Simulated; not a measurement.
Here is a crystal structure:

```cif
data_structure
_symmetry_space_group_name_H-M 'I 4/m m m'
_symmetry_Int_Tables_number 139
_cell_length_a 5.3104
_cell_length_b 5.3104
_cell_length_c 7.5100
_cell_angle_alpha 90.000
_cell_angle_beta 90.000
_cell_angle_gamma 90.000
_cell_volume 211.78
loop_
_atom_site_label
_atom_site_type_symbol
_atom_site_symmetry_multiplicity
_atom_site_Wyckoff_symbol
_atom_site_fract_x
_atom_site_fract_y
_atom_site_fract_z
_atom_site_occupancy
Cr1 Cr 4 c 0.50000 0.00000 0.00000 1
Rh1 Rh 8 f 0.25000 0.75000 0.25000 1
Pd1 Pd 2 a 0.00000 0.00000 0.00000 1
Rh2 Rh 2 b 0.50000 0.50000 0.00000 1
```

Work out the structure from the coordinates.

This is Cr2PdRh5. The structure has I4/mmm (No. 139) symmetry and a body-centred tetragonal lattice. Content of the cell: 4 Cr, 2 Pd, 10 Rh (Z = 2). The Cr atoms are each bonded to ten Rh and two Pd in a cuboctahedral arrangement (2.66 Å to Rh, 2.66 Å to Pd). The coordination shell of Pd holds eight Rh and four Cr in a cuboctahedral arrangement (2.66 Å to Rh, 2.66 Å to Cr). Rh takes two kinds of site: 8f with six Rh, four Cr and two Pd in a cuboctahedral arrangement (2.66 Å to Rh, 2.66 Å to Cr, 2.66 Å to Pd); 2b with eight Rh and four Cr in a cuboctahedral arrangement (2.66 Å to Rh, 2.66 Å to Cr). The bonds build a three-dimensional framework.

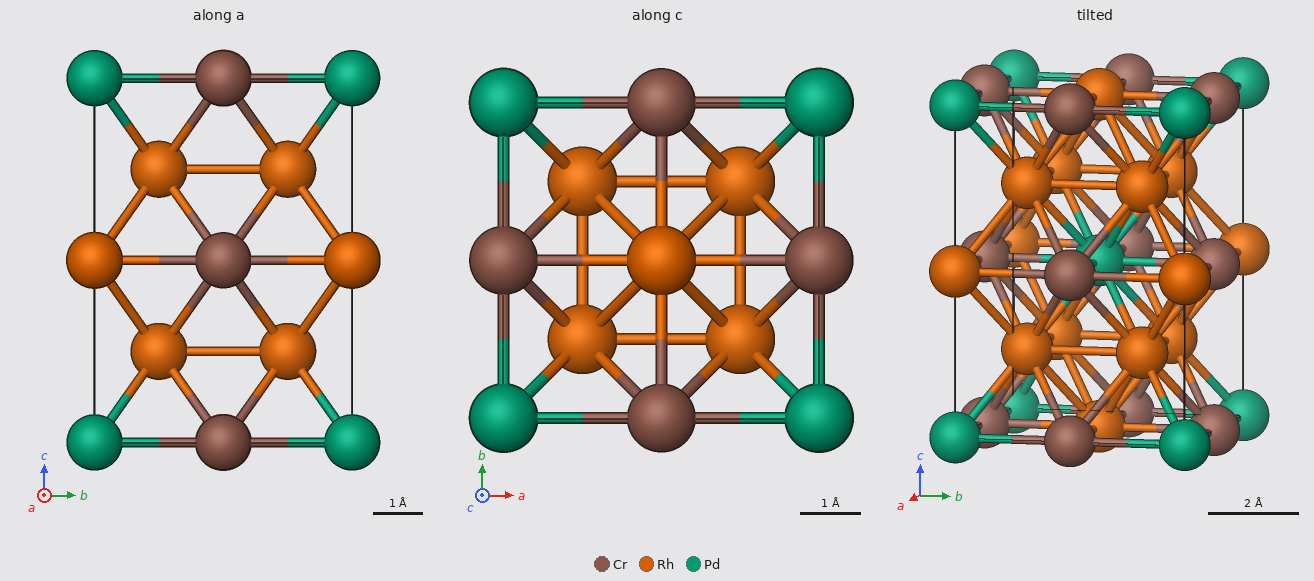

We look at a ball-and-stick model of the crystal along the a axis, along the c axis and slightly off an axis. The parallelepiped is the conventional unit cell.

The model was built from a structure listed in the Materials Project, with elements exchanged, so it need not be a known form of the compound. Earlier steps of the study may have refined or changed the cell and positions. It was set up as input for a calculation with the program.

The PBEsol cell relaxation behind this (8 atoms in its input) was stopped at its time limit after 9.2 min of wall time on one thread of Arm Neoverse N1, with a peak memory of 0.98 GiB. The command was `dft run input.yaml --threads 1 --pin off --max-ram 2560MiB --backend cpu --events-out ev --progress --plain --runs-dir out`. The host was shared with other jobs. The program was a development build.
